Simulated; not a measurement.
# SnSe: crystal structure

SnSe (space group P4/nmm, No. 129); a = 4.190 Å and c = 10.980 Å. This is the relaxed structure, by LDA.

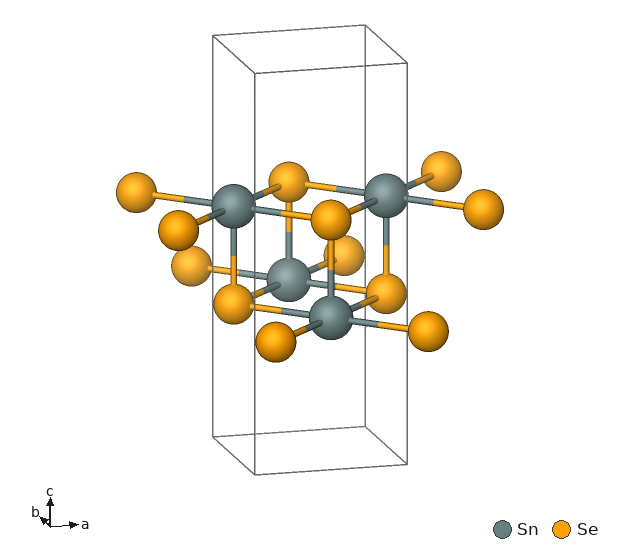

Thin lines mark the conventional cell. Atoms beyond the cell are drawn where they complete the neighbours of those inside.

Each Sn has five Se neighbours, one at 2.67 Å and four at 2.96 Å. Each Se is bound to five Sn. The bonds drawn link the atoms into layers; none run from one layer to the next.

With 2 formula units in a cell of 192.8 Å³ the density is 3.41 g/cm³. The run says nothing on whether this crystal structure is the stable one.

Cost of the run (cell relaxation, LDA, SnSe, 4 atoms, k-mesh 6×6×4, cutoff 420 eV): 14 s of wall time on 4 threads of Arm Neoverse V2, shared host.
